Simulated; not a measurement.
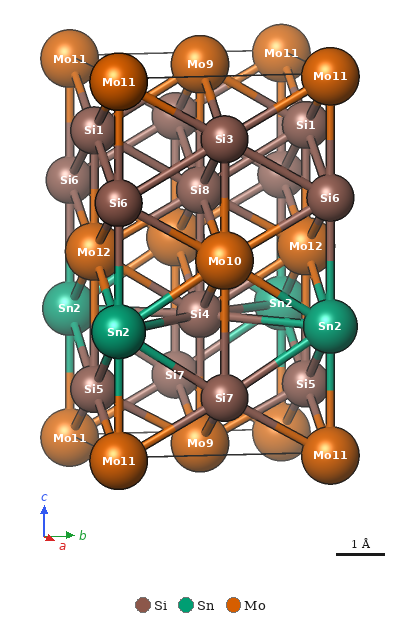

*The input geometry (ball-and-stick view of the cell of the calculation, set on other vectors, seen slightly off an axis; atoms are numbered from 1 in the order of the input).*

## SnMo$_{4}$Si$_{7}$: single-point calculation

The run: single-point calculation of SnMo$_{4}$Si$_{7}$ (P4mm, 12 atoms in the cell). Method and program: DFT, PBEsol, plane waves, PAW, no spin polarisation.

The structure derives from an entry of the Crystallography Open Database. Figures and captions count atoms from 1; the log counts them from 0 in places.

What the program printed:
```
Engine: dft, aarch64-unknown-linux-gnu
Pseudopotentials: kind: paw
Pseudopotential: Si, paw, valence charge 4, recommended cutoff 420 eV (normal), Si.paw
Pseudopotential: Sn, paw, valence charge 14, recommended cutoff 420 eV (normal), Sn.paw
Pseudopotential: Mo, paw, valence charge 14, recommended cutoff 420 eV (normal), Mo.paw
Functional definition: PBEsol
  exchange = pbesol_x
  correlation = pbesol_c
Crystal: 12 atoms, lattice volume = 168.324 Å³
Basis set: ecut = 420 eV, 3339 PW (Γ), exchange–correlation on 64×64×108 points (8 copies of the dense FFT grid, shifted against one another)
Bands: 61, of which v1, the nominal top of the filled ones, is band 49 counted from 1 (48 counted from 0)
Symmetry: 8 space group operations
Space group: P4mm (ITA 99), of the structure as read, at distance tolerance 5.5e-5 Å
k-points: 45 of 256 (time reversal used)
Non-local potential: Si, projectors of the file, l = 0: 2, l = 1: 2, l = 2: 2
Non-local potential: Sn, projectors of the file, l = 0: 2, l = 1: 2, l = 2: 2, l = 3: 2
Non-local potential: Mo, projectors of the file, l = 0: 3, l = 1: 2, l = 2: 2, l = 3: 1
PAW form: soft (Blöchl's): semilocal exchange-correlation on the pseudo side does not see the compensation charge
PAW frozen core: Si, regenerated for the run's functional, and the local potential with it (the file was generated under x = pbe(κ = 0.804, μ = 0.2195149727645171), c = pbe(β = 0.06672455060314922))
PAW frozen core: Sn, regenerated for the run's functional, and the local potential with it (the file was generated under x = pbe(κ = 0.804, μ = 0.2195149727645171), c = pbe(β = 0.06672455060314922))
PAW frozen core: Mo, regenerated for the run's functional, and the local potential with it (the file was generated under x = pbe(κ = 0.804, μ = 0.2195149727645171), c = pbe(β = 0.06672455060314922))
PAW one-centre angular grid: Si, 110 points (default); XC on 64 Gauss nodes
PAW one-centre angular grid: Sn, 590 points (default); XC on 64 Gauss nodes
PAW one-centre angular grid: Mo, 590 points (default); XC on 64 Gauss nodes
Initial density: superposition of atomic densities (neutral atoms: chi_scale 0, normalization atom), corrected by the library's trained network
Initial wavefunctions: pseudopotential atomic-orbital guess
Functional: x = pbesol(κ = 0.804, μ = 0.12345679012345678), c = pbesol(β = 0.046)
SCF iter   1: F=—  HF=-29895.438359 eV  |F-HF|=—  |Δ(HF+E_count)|=         —  Δρ=5.37e-3  dr2=4.89e-2  ethr=1.77e-3  ⟨swp⟩=7.2  Hψ=11540  notcnv=0
preconditioner: auto → Kerker (q_TF=auto, 2.493 Å⁻¹)  [metal: Δε(μ)=0.049 eV  Ē_g=9.570 eV  σ=0.100 eV  W_gap=0.27  n_scr=46 (ndim 8)  ℏωp=23.3 eV  f_vac=0.000  D(μ)=1.08/eV (n_scr^D=2)]
SCF iter   2: F=—  HF=-29895.432978 eV  |F-HF|=—  |Δ(HF+E_count)|=   5.38e-3  Δρ=3.69e-3  dr2=2.28e-2  ethr=4.99e-5  ⟨swp⟩=1.2  Hψ=3233  notcnv=0  κ⁻¹=1.0e0(r=1)
SCF iter   3: F=—  HF=-29895.428757 eV  |F-HF|=—  |Δ(HF+E_count)|=   4.22e-3  Δρ=1.33e-3  dr2=5.32e-3  ethr=2.33e-5  ⟨swp⟩=2.1  Hψ=3379  notcnv=0  κ⁻¹=3.6e-3(r=2)
SCF iter   4: F=—  HF=-29895.428029 eV  |F-HF|=—  |Δ(HF+E_count)|=   7.28e-4  Δρ=6.76e-4  dr2=1.76e-3  ethr=5.43e-6  ⟨swp⟩=1.0  Hψ=2523  notcnv=0  κ⁻¹=2.4e-3(r=3)
SCF iter   5: F=—  HF=-29895.427668 eV  |F-HF|=—  |Δ(HF+E_count)|=   3.60e-4  Δρ=3.47e-4  dr2=1.58e-4  ethr=1.80e-6  ⟨swp⟩=2.0  Hψ=3653  notcnv=0  κ⁻¹=1.2e-4(r=4)
SCF iter   6: F=—  HF=-29895.427636 eV  |F-HF|=—  |Δ(HF+E_count)|=   3.20e-5  Δρ=1.48e-4  dr2=3.41e-5  ethr=1.61e-7  ⟨swp⟩=2.0  Hψ=4005  notcnv=0  κ⁻¹=1.7e-5(r=5)
SCF iter   7: F=—  HF=-29895.427663 eV  |F-HF|=—  |Δ(HF+E_count)|=   2.67e-5  Δρ=4.92e-5  dr2=3.87e-6  ethr=3.47e-8  ⟨swp⟩=2.0  Hψ=3547  notcnv=0  κ⁻¹=4.6e-7(r=6)
SCF iter   8: F=—  HF=-29895.427663 eV  |F-HF|=—  |Δ(HF+E_count)|=   5.93e-7  Δρ=1.95e-5  dr2=8.44e-7  ethr=3.95e-9  ⟨swp⟩=2.0  Hψ=3772  notcnv=0  κ⁻¹=2.9e-7(r=7)
SCF iter   9: F=-29895.427662 eV  HF=-29895.427662 eV  |F-HF|=6.29e-8  |Δ(HF+E_count)|=   1.50e-7  Δρ=7.31e-6  dr2=5.30e-8  ethr=1.02e-10  ⟨swp⟩=9.4  Hψ=13799  notcnv=0
SCF 1 converged in 9 iterations: F = -29895.427662 eV  dr2 = 5.30e-8
  greatest PAW one-centre occupation: 0.999 electrons in one spin orbital (limit 2), on the Mo atom at site 10 (counted from 0), in its partial waves of l = 0
```

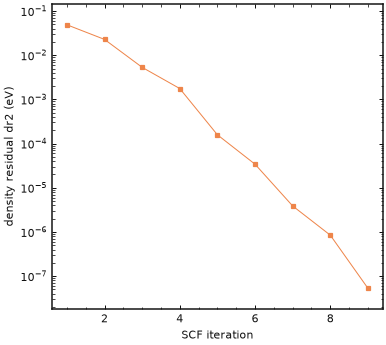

*Convergence of the self-consistent field: density residual dr2 against the SCF iteration.*

The residual falls at every step.

```
SCF converged after 9 iterations
Stability not checked: this state was not tested for a lower state beside it, because the mixer in use, unlike msr1, does not test its closes by its own steps (another_mixer; see scf.mixing.algorithm and scf.lower_state_search)
Free energy (F): -29895.427662 eV
Harris-Foulkes:  -29895.427662 eV  (|F-HF|=6.29e-8)
Internal energy: -29895.422078 eV  (E = F + TS)
E sigma→0 (E₀):  -29895.424870 eV
Entropy (-TS):   -0.005585 eV (-0.465 meV/atom)
Fermi energy:    16.091350 eV
--- Per-component energies (eV) ---
  E_band       = -219.391361
  E_kinetic    = 2271.144064
  E_local      = -5409.117648  (includes V_loc(G=0)·N_el)
  E_nonlocal   = 725.430510
  E_hartree    = 2257.280504
  E_xc         = -1509.583973
  E_vxc        = -1362.780174  (∫ρ·V_xc dr)
  E_paw        = -20136.632894  (= ΣΔE_a)
  E_vpaw       = -958.634230  (= ΣTr[D̂ρ^β])
  E_aug_tail   = 0.000184  (compensation charges beyond the density's cutoff)
  E_ewald      = -8095.285787
  E_core_change = 1.342962  (= ΣΔE_core)
  E_smearing   = -0.005585  (= −TS)
  E_closure    = 0.000000  (closes the sum)
  Σ components = -29895.427662   (vs F -29895.427662, Δ=0.00e0)
--- Forces (eV/Å), atoms counted from 1 ---
  atom   1  Si     0.00000000    -0.00000000    -0.00109182
  atom   2  Sn    -0.00000000     0.00000000     0.00088784
  atom   3  Si    -0.00000000    -0.00000000    -0.00109182
  atom   4  Si    -0.00000000     0.00000000    -0.00041935
  atom   5  Si     0.00000000     0.00000000    -0.00005328
  atom   6  Si     0.00000000     0.00000000     0.00461059
  atom   7  Si    -0.00000000     0.00000000    -0.00005328
  atom   8  Si     0.00000000     0.00000000     0.00156550
  atom   9  Mo     0.00000000    -0.00000000    -0.00054770
  atom  10  Mo     0.00000000    -0.00000000    -0.00418810
  atom  11  Mo     0.00000000     0.00000000     0.00457312
  atom  12  Mo    -0.00000000    -0.00000000    -0.00418810
  max |Σ_I F_I| component: 3.58e-6 eV/Å
--- Stress (GPa, compression-positive) ---
        0.082676       0.000000       0.000000
        0.000000       0.082676       0.000000
        0.000000       0.000000      -0.019832
  P = ⅓ Tr σ = 0.0485 GPa (0.485 kbar)
--- Band table (eV; the first three rows and the last of 45) ---
  k-point 0: bands = ["-44.5475", "-44.5145", "-44.4602", "-44.4291", "-18.8538", "-18.8538", "-18.7628", "-18.7628", "-18.7396", "-18.6592", "-18.6592", "-18.6585", "-18.6469", "-18.6061", "-18.5662", "-18.5662", "-5.4165", "-5.3983", "-5.3954", "-5.3954", "-5.3454", "2.8505", "4.7010", "6.0274", "6.9454", "7.3024", "9.6759", "9.6759", "9.8528", "10.6541", "10.6541", "10.9072", "11.0588", "11.8385", "12.0460", "12.5258", "12.7186", "13.1276", "13.1276", "13.1404", "13.6380", "13.6380", "14.1796", "14.8604", "14.8604", "15.4744", "15.4744", "15.8856", "15.8856", "16.4094", "16.6230", "18.2299", "18.3305", "18.5779", "18.6361", "19.2089", "19.2573", "19.3082", "19.3082", "19.3675", "19.6427"]
  k-point 1: bands = ["-44.5475", "-44.5145", "-44.4602", "-44.4291", "-18.8538", "-18.8538", "-18.7628", "-18.7628", "-18.7392", "-18.6592", "-18.6592", "-18.6580", "-18.6477", "-18.6061", "-18.5662", "-18.5662", "-5.4165", "-5.3982", "-5.3954", "-5.3954", "-5.3454", "3.0088", "4.1669", "6.7321", "6.9735", "7.3445", "9.1668", "9.7709", "9.7709", "10.4661", "10.4686", "10.4686", "10.4716", "12.7400", "12.7520", "12.7739", "13.0970", "13.1624", "13.4085", "13.4085", "13.7592", "13.7592", "14.2380", "14.6133", "14.6133", "14.8502", "14.8502", "16.4020", "16.6186", "16.7013", "16.7013", "17.2772", "17.3603", "18.2322", "18.2528", "18.3305", "18.9610", "18.9610", "19.1814", "19.5135", "19.5135"]
  k-point 2: bands = ["-44.5475", "-44.5145", "-44.4602", "-44.4291", "-18.8538", "-18.8538", "-18.7628", "-18.7628", "-18.7389", "-18.6592", "-18.6592", "-18.6575", "-18.6486", "-18.6061", "-18.5662", "-18.5662", "-5.4165", "-5.3980", "-5.3954", "-5.3954", "-5.3454", "3.4210", "3.5222", "7.0030", "7.3807", "7.8291", "8.0563", "9.9477", "9.9477", "10.1381", "10.1982", "10.2124", "10.2124", "12.7963", "13.0427", "13.4785", "13.5362", "13.8395", "13.8905", "13.8905", "13.9862", "13.9862", "14.1691", "14.1691", "14.2148", "14.3954", "14.3954", "16.2241", "16.3976", "16.5063", "16.6263", "17.6287", "17.6287", "17.6811", "18.0315", "18.0315", "18.2342", "18.3305", "18.4224", "19.8187", "19.8187"]
  k-point 44: bands = ["-44.5362", "-44.5253", "-44.4444", "-44.4444", "-18.8897", "-18.8897", "-18.8043", "-18.7882", "-18.7279", "-18.6553", "-18.6366", "-18.6366", "-18.6290", "-18.6290", "-18.5528", "-18.5368", "-5.4158", "-5.4158", "-5.4006", "-5.3922", "-5.3504", "6.5738", "6.6038", "6.6038", "6.7303", "6.7440", "6.7931", "6.7931", "7.0177", "11.0585", "11.0846", "11.3279", "11.3279", "11.5477", "11.5477", "11.7622", "11.8297", "13.4475", "13.4738", "13.6111", "13.6438", "13.6438", "13.6594", "13.8070", "13.8070", "15.6309", "15.6309", "15.6901", "15.8249", "18.1342", "18.1801", "18.2424", "18.2424", "19.2322", "19.2322", "19.3076", "19.4250", "19.4384", "19.7917", "19.7917", "20.0080"]
```

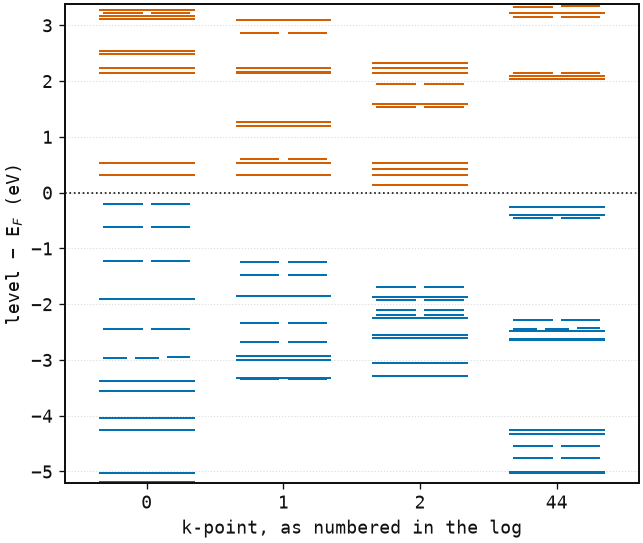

*Kohn–Sham levels near the Fermi level (dotted) at the few k-points that the log prints; levels within 0.02 eV of each other stand side by side.*

The system is metallic on the full mesh.

The run was set up as follows.

Input file:
```yaml
crystal:
  lattice:
    - [-3.2370482381, -3.2370482381, 0.0]
    - [3.2370482381, -3.2370482381, 0.0]
    - [0.0, 0.0, 8.0318872492]
  atoms:
    - { symbol: Si, position: [0.0, 0.5, 0.8330341685] }
    - { symbol: Sn, position: [0.0, 0.0, 0.3323481882] }
    - { symbol: Si, position: [0.5, 0.0, 0.8330341685] }
    - { symbol: Si, position: [0.5, 0.5, 0.341088697] }
    - { symbol: Si, position: [0.0, 0.5, 0.1506510399] }
    - { symbol: Si, position: [0.0, 0.0, 0.6716386192] }
    - { symbol: Si, position: [0.5, 0.0, 0.1506510399] }
    - { symbol: Si, position: [0.5, 0.5, 0.6690080809] }
    - { symbol: Mo, position: [0.5, 0.5, 0.0004222266] }
    - { symbol: Mo, position: [0.5, 0.0, 0.5131250009] }
    - { symbol: Mo, position: [1.0, 0.0, -0.0081262305] }
    - { symbol: Mo, position: [1.0, 0.5, 0.5131250009] }
basis:
  ecutwfc: 420
kpoints:
  mp_grid: { grid: [8, 8, 4] }
hamiltonian:
  xc: pbesol
scf:
  occupations: { method: gaussian, width: 0.1 }
  mixing: { algorithm: anderson, beta: 0.3 }
output:
  forces: true
  eigenvalues: true
  stress: true
```

Run as:
```bash
dft run input.yaml --threads 2 --pin off --max-ram 5120MiB --backend cpu --events-out ev --progress --plain --runs-dir out
```

Key numbers:

| quantity | value |
| --- | --- |
| outcome | converged |
| space group (tolerance 0.01 Å) | P4mm (99) |
| electrons treated | 98 |
| free energy | −29895.4277 eV |
| Fermi energy | 16.091 eV |
| gap on the k-point mesh | none (metallic) |
| pressure | 0.05 GPa |
| largest force (length of the vector) | 0.005 eV/Å |
| hardware | 2 threads of Arm Neoverse V1, 24 GiB of memory available, shared host |
| wall time | 26 s (CPU time 52 s) |
| peak memory | 0.62 GiB |

Remarks:

Settings chosen away from the usual ones: scf.mixing.algorithm set to anderson; scf.mixing.beta set to 0.3.
